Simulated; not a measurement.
**Single-point calculation of Ge₈Si₅₅ (part 1 of 2)**

- system: Ge₈Si₅₅ (defect cell, 63 atoms in the cell)
- method: DFT PBE, scalar-relativistic, plane waves, PAW, spin-polarised

The structure derives from a Materials Project entry.

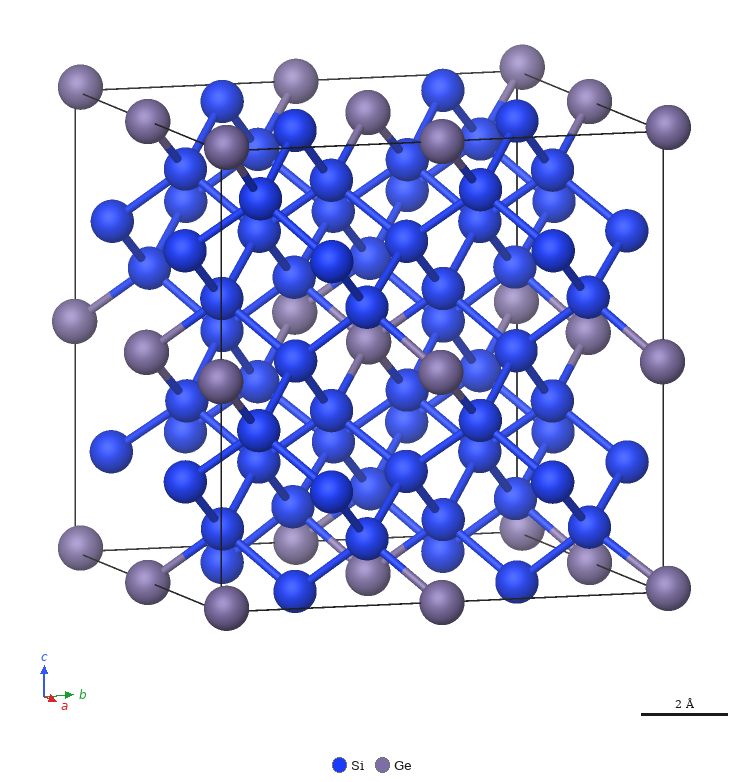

*The structure as given in the input (ball-and-stick view of the cell of the calculation, seen slightly off an axis). An atom can appear more than once, as a periodic image.*

### The input
```yaml
crystal:
  lattice:
    - [10.93079, 0.0, 0.0]
    - [0.0, 10.93079, 0.0]
    - [0.0, 0.0, 10.93079]
  atoms:
    - { symbol: Si, position: [0.1262534507, 0.1260868808, 0.6265037625] }
    - { symbol: Si, position: [0.1262343199, 0.6263977634, 0.1262374311] }
    - { symbol: Si, position: [0.1247885221, 0.6259044651, 0.6260277441] }
    - { symbol: Si, position: [0.6265276711, 0.1261043278, 0.126217031] }
    - { symbol: Si, position: [0.6261061511, 0.1246995385, 0.6260257944] }
    - { symbol: Si, position: [0.6261226791, 0.6259048433, 0.1247654685] }
    - { symbol: Si, position: [0.6261060072, 0.6259307228, 0.6260502058] }
    - { symbol: Si, position: [-0.0007480628, 0.2496165031, 0.249688387] }
    - { symbol: Si, position: [0.0013982632, 0.2496062633, 0.7497189216] }
    - { symbol: Si, position: [0.0013919846, 0.7496336708, 0.2497543467] }
    - { symbol: Si, position: [0.0001955392, 0.7512905446, 0.7514198147] }
    - { symbol: Si, position: [0.5019701197, 0.2495688085, 0.2496961724] }
    - { symbol: Si, position: [0.5012176733, 0.2507837244, 0.7500924409] }
    - { symbol: Si, position: [0.501228546, 0.749982897, 0.2508416638] }
    - { symbol: Si, position: [0.5019663143, 0.7498926082, 0.7499656814] }
    - { symbol: Si, position: [0.2498888184, 0.2498723633, -0.0010389866] }
    - { symbol: Si, position: [0.2497300319, 0.2495705113, 0.5019432596] }
    - { symbol: Si, position: [0.2497504225, 0.7495927955, 0.0013498332] }
    - { symbol: Si, position: [0.2509242814, 0.7499849962, 0.5012066687] }
    - { symbol: Si, position: [0.7497996979, 0.2495925271, 0.0013799155] }
    - { symbol: Si, position: [0.7502164082, 0.2507845439, 0.5011709045] }
    - { symbol: Si, position: [0.7514920332, 0.7513000192, 0.0001851385] }
    - { symbol: Si, position: [0.7500446407, 0.7498830701, 0.5019272114] }
    - { symbol: Si, position: [0.2498788232, -0.0009954351, 0.2497759804] }
    - { symbol: Si, position: [0.2497809053, 0.0012494179, 0.749740688] }
    - { symbol: Si, position: [0.2497343183, 0.5018357125, 0.2496870164] }
    - { symbol: Si, position: [0.250946304, 0.5011098809, 0.7500863467] }
    - { symbol: Si, position: [0.7498090184, 0.0012626446, 0.2497022515] }
    - { symbol: Si, position: [0.751458786, 7.56212e-05, 0.7514107851] }
    - { symbol: Si, position: [0.7501912484, 0.501048094, 0.2508827902] }
    - { symbol: Si, position: [0.7500379203, 0.5017928045, 0.7499855496] }
    - { symbol: Si, position: [0.3702966419, 0.1301489774, 0.3702704748] }
    - { symbol: Si, position: [0.371830802, 0.1263891597, 0.8736836724] }
    - { symbol: Si, position: [0.3724725636, 0.6283150342, 0.3724289855] }
    - { symbol: Si, position: [0.3720330445, 0.6286071552, 0.8722146588] }
    - { symbol: Si, position: [0.8737581627, 0.1264060722, 0.3717436622] }
    - { symbol: Si, position: [0.8747939097, 0.130036069, 0.8747369217] }
    - { symbol: Si, position: [0.8722570082, 0.6285826449, 0.3719710189] }
    - { symbol: Si, position: [0.872665986, 0.6287421569, 0.8726289384] }
    - { symbol: Si, position: [0.3703399922, 0.3701827277, 0.1302856447] }
    - { symbol: Si, position: [0.3724809196, 0.3723370691, 0.6283926369] }
    - { symbol: Si, position: [0.3718096849, 0.8735400538, 0.1264648229] }
    - { symbol: Si, position: [0.3720155029, 0.8721246891, 0.6286842644] }
    - { symbol: Si, position: [0.8737396677, 0.3716592184, 0.1264872214] }
    - { symbol: Si, position: [0.872287757, 0.3718688545, 0.6286994099] }
    - { symbol: Si, position: [0.8748290564, 0.874648616, 0.1301340671] }
    - { symbol: Si, position: [0.8726752747, 0.8725278136, 0.6288843585] }
    - { symbol: Si, position: [0.1303429814, 0.3700938514, 0.3702038476] }
    - { symbol: Si, position: [0.1265370046, 0.3717036152, 0.8736192709] }
    - { symbol: Si, position: [0.126575394, 0.8735424165, 0.3717928048] }
    - { symbol: Si, position: [0.1301978944, 0.8746083564, 0.8747205835] }
    - { symbol: Si, position: [0.6284742269, 0.3723016792, 0.3724301322] }
    - { symbol: Si, position: [0.6287878315, 0.3718003382, 0.8722111867] }
    - { symbol: Si, position: [0.6287857636, 0.8720747682, 0.3719087131] }
    - { symbol: Si, position: [0.6289542869, 0.8724799934, 0.8726174883] }
    - { symbol: Ge, position: [0.0089676548, 0.0089074973, 0.0089667646] }
    - { symbol: Ge, position: [-0.0009271443, -0.0010930543, 0.4998298167] }
    - { symbol: Ge, position: [-0.0009135155, 0.4997428036, -0.0009727679] }
    - { symbol: Ge, position: [-0.0033182712, 0.4979215513, 0.4980162] }
    - { symbol: Ge, position: [0.4999062928, -0.0010974826, -0.0009880717] }
    - { symbol: Ge, position: [0.4981792116, -0.0035098107, 0.4980529972] }
    - { symbol: Ge, position: [0.4981666795, 0.4979617606, -0.0034257295] }
    - { symbol: Ge, position: [0.499209786, 0.4990473285, 0.4991285267] }
magnetization:
  spin_polarized: true
basis:
  ecutwfc: 420
  fft_grid_basis: typed
kpoints:
  mp_grid: { grid: [1, 1, 1] }
hamiltonian:
  xc: pbe
  pseudopotentials: { kind: paw }
scf:
  occupations: { method: gaussian, width: 0.05 }
  n_extra_bands: 23
output:
  forces: true
  stress: false
  eigenvalues: true
  bader: false
  write_density: false
  volumetric_format: npy
  populations: true
  band_densities:
    - { e_range: [-0.72, -0.11] }
    - { e_range: [0.12, 0.73] }
    - { e_range: [-0.15, -0.09] }
    - { e_range: [0.1, 1.1] }
    - { e_range: [-0.79, -0.71] }
    - { e_range: [1.28, 1.34] }
  dos:
    e_range: [-30, 8]
    de: 0.02
    method: { smearing: { sigma: 0.03, scheme: gaussian } }
    projected: { site_lists: { Ge: [Ge], Si: [Si] } }
checkpoint:
  read: start.run
  write: ck
  compress: false
  write_wavefunctions: false
  write_every: 100000
```

Run on 8 threads of Arm Neoverse V1, 24 GiB of memory available, shared host.

Launched with:
```bash
dft run input.yaml --threads 8 --pin off --max-ram 16384MiB --backend cpu --events-out ev --progress --plain --runs-dir out
```

### The program's output
```
Warning: checkpoint.read: spin seed differs: saved 2044682f0bcf…, current 4c33a39904eb…; the loaded state replaces the seed-built initial guess (but the starting_ns of a DFT+U solve that opens without the state's occupation matrices), so the run may converge into the producing seed's basin, or, where the symmetry group that follows from this deck's starting moments and starting_ns does not hold the saved magnetisation, lose that magnetisation at its first build. Where atoms have moved since the state was saved, this difference can also decide whether moments are moved with them. A self-consistent run of this deck without the state starts from its starting moments and, under a DFT+U term, its starting_ns
scf.n_extra_bands = 23 over 166 filled bands (N_el = 332.0): the run solves 189 bands
Engine: dft, aarch64-unknown-linux-gnu
Pseudopotentials: kind: paw
Pseudopotential: Si, paw, valence charge 4, recommended cutoff 420 eV (normal), Si.paw
Pseudopotential: Ge, paw, valence charge 14, recommended cutoff 420 eV (normal), Ge.paw
Functional definition: PBE
  parameter kappa = 0.804
  parameter beta = 0.06672455060314922
  exchange = pbe_x(kappa = kappa, mu = beta*pi^2/3)
  correlation = pbe_c(beta = beta)
Crystal: 63 atoms, lattice volume = 1306.035 Å³
Basis set: ecut = 420 eV, 25533 PW (Γ), exchange–correlation on 150×150×150 points (8 copies of the dense FFT grid, shifted against one another)
Bands: 189, of which v1, the nominal top of the filled ones, is band 166 counted from 1 (165 counted from 0)
Symmetry: 1 space group operations
Space group: P1 (ITA 1), of the structure as read, at distance tolerance 1.1e-4 Å
k-points: 1
Non-local potential: Si, projectors of the file, l = 0: 2, l = 1: 2, l = 2: 2
Non-local potential: Ge, projectors of the file, l = 0: 2, l = 1: 2, l = 2: 3, l = 3: 1
PAW form: soft (Blöchl's): semilocal exchange-correlation on the pseudo side does not see the compensation charge
PAW one-centre angular grid: Si, 110 points (default); XC on 64 Gauss nodes
PAW one-centre angular grid: Ge, 590 points (default); XC on 64 Gauss nodes
Initial density: read from a saved state, or passed on in memory by an earlier SCF of this step, an earlier step, the calling program or the single point that the run made first
Stability of the state it starts from, as read at its close in the collinear treatment: not read negative (Ritz values of 1 − χ₀K, real part plus size of imaginary part, from 0.50 to 0.70, by its mixing steps under no symmetry); its run was given moments
Initial wavefunctions: pseudopotential atomic-orbital guess
Functional: x = pbe(κ = 0.804, μ = 0.2195149727645171), c = pbe(β = 0.06672455060314922)
iter 1 solved again at ethr=2.37e-7 eV; its pass at ethr=3.10e-3 eV (dr2=7.88e-4 eV) is discarded
SCF iter   1: F=—  HF=-69319.633771 eV  |F-HF|=—  |Δ(HF+E_count)|=         —  Δρ=5.59e-7 (↑5.59e-7 ↓4.01e-7)  dr2=4.77e-8  dr2_m=1.35e-10  M=0.000 μB ∫|m|=0.000 μB  β_m=0.30  ethr=2.37e-7  ⟨swp⟩=4.0  Hψ=2772  notcnv=0
eigensolver tolerance schedule: the retry pair's looser diagonalisation over-reported the residual by 16529.26 of it (diagonalisation noise at an unbounded share of the residual, at the tolerance the schedule requests for it); recorded, not acted on — ethr = c·dr2/N_el stays at c = 1.0e-1
preconditioner: auto → Resta (q_TF=auto, 2.171 Å⁻¹)  ε∞=7.5  [insulator: Δε(μ)=0.252 eV  Ē_g=6.417 eV  σ=0.050 eV  W_gap=1.00  n_scr=250 (ndim 8)  ℏωp=16.3 eV  f_vac=0.000  D(μ)=0.11/eV (n_scr^D=0)  ε∞_Penn≈7.5]
spin=Collinear: Resta preconditioning applied to the charge; magnetization (m = ρ↑ − ρ↓) channel mixes plain (no charge-response kernel on spin).
SCF iter   2: F=—  HF=-69319.633095 eV  |F-HF|=—  |Δ(HF+E_count)|=   6.75e-4  Δρ=3.25e-7 (↑1.77e-7 ↓3.25e-7)  dr2=1.75e-8  dr2_m=9.90e-11  M=0.000 μB ∫|m|=0.000 μB  β_m=0.25  ethr=1.44e-11  ⟨swp⟩=9.0  Hψ=1512  notcnv=0
SCF iter   3: F=-69319.633095 eV  HF=-69319.633095 eV  |F-HF|=6.00e-9  |Δ(HF+E_count)|=   1.44e-9  Δρ=2.29e-7 (↑9.83e-8 ↓2.29e-7)  dr2=6.44e-9  dr2_m=8.70e-11  M=0.000 μB ∫|m|=0.000 μB  ethr=5.29e-12  ⟨swp⟩=1.0  Hψ=772  notcnv=0
SCF 1 converged in 3 iterations: F = -69319.633095 eV  dr2 = 6.44e-9
  greatest PAW one-centre occupation: 0.998 electrons in one spin orbital (limit 2), on the Ge atom at site 55 (counted from 0), in its partial waves of l = 2
NSCF: frozen V_eff on 1 k-points
SCF converged after 3 iterations
Magnetization: 0.0000 μB (166.0000 up, 166.0000 down)
Absolute magnetization: 0.0001 μB (∫|ρ↑−ρ↓|, with the PAW one-centre terms)
Spin contamination: 0.0000 ħ² per cell (⟨S²⟩ above its minimum at these occupations)
Per-site moments (μB) at R_I (Å): [(-2.9318551957156305e-7, 0.9671672508913515), (-2.9068952742503684e-7, 0.9671437309577987), (-2.4774878228462356e-7, 0.976268679180467), (-2.8954376049189333e-7, 0.9671164630434526), (-2.4183848242240215e-7, 0.9763402675245496), (-2.4861238681651067e-7, 0.9763497417905752), (-5.235170794701956e-7, 0.9684205329587924), (2.919618660725872e-6, 0.9652344465792129), (-1.5886746175863015e-7, 0.9662079372880245), (-1.554639986149802e-7, 0.966196196049338), (1.5245467530209267e-7, 0.9667841122372328), (-1.065288443369159e-7, 0.9671164630434526), (-4.471660908065726e-8, 0.9652962936648722), (-2.897930923086314e-8, 0.9653209885095826), (-9.536082898533823e-8, 0.9684514580508491), (2.821171910681494e-6, 0.9646318064150685), (-1.1160133016080083e-7, 0.9671672508913515), (-1.6001858279717258e-7, 0.9661698777002206), (-2.67801634038919e-8, 0.9652917839228794), (-1.5869172516740676e-7, 0.9661497209041916), (-4.105793030306718e-8, 0.9652351079841076), (1.4785482777569946e-7, 0.9667845838950875), (-9.489851877041251e-8, 0.9684433708611406), (3.1320287540875757e-6, 0.965106362859675), (-1.5504207003729018e-7, 0.9661998482790645), (-1.0055797094079968e-7, 0.9671437309577987), (-4.366462911616671e-8, 0.9653039193980361), (-1.5603644835879224e-7, 0.9662038265030158), (1.5169992777227984e-7, 0.9667952537928987), (-3.731850004788007e-8, 0.9652469700829849), (-9.881842368027551e-8, 0.9684205329587924), (1.3273806128942003e-7, 0.9684858332083209), (-3.7336419569120967e-7, 0.9650878349717307), (-3.8878411527046886e-7, 0.9683992805661668), (-2.9516291705529674e-7, 0.9653039193980361), (-3.7812929770343567e-7, 0.9652418877253488), (7.621916184565155e-7, 0.9665911306826902), (-3.00219839662979e-7, 0.9652469700829849), (-2.4953312501764893e-7, 0.9667841122372328), (9.674756709948653e-8, 0.968460113584204), (-4.0136477598451926e-7, 0.9684157241249486), (-3.926894791067254e-7, 0.965106362859675), (-3.1508273035321363e-7, 0.9652917839228794), (-3.8492536563713873e-7, 0.9652344465792129), (-3.080420032668107e-7, 0.9652351079841076), (7.206646742296682e-7, 0.9665987927861086), (-2.6487166560860976e-7, 0.9667952537928987), (1.1851148930094815e-7, 0.9684741147425856), (-3.791988088854756e-7, 0.9646318064150685), (-3.8976540294354957e-7, 0.9653009020870473), (7.399567081570842e-7, 0.966606593035866), (-3.9697499976954914e-7, 0.9684306128766633), (-3.0411183710239483e-7, 0.9652962936648722), (-3.1040895661242844e-7, 0.9653209885095826), (-2.5632602503408334e-7, 0.9667845838950875), (5.748408793621798e-6, 1.015188817374282), (-4.0468775528284184e-7, 0.9916193029637543), (-4.080713509211849e-7, 0.99159280971054), (-9.699300225706094e-8, 0.9923915109129094), (-4.0969963563850664e-7, 0.9915935158707836), (-8.896196137409545e-8, 0.9924669685398035), (-9.951798198726688e-8, 0.9924120573888106), (-5.878182164580924e-7, 0.9910583692991717)]
Free energy (F): -69319.633095 eV
Harris-Foulkes:  -69319.633095 eV  (|F-HF|=6.00e-9)
Internal energy: -69319.632957 eV  (E = F + TS)
E sigma→0 (E₀):  -69319.633026 eV
Entropy (-TS):   -0.000139 eV (-0.002 meV/atom)
Fermi energy:    6.806414 eV
```

The run behind this (63 atoms in its input, 3 SCF iterations) took 16 s (wall time) on 8 threads of Arm Neoverse V1. The machine was shared with other jobs. The program was a development build.
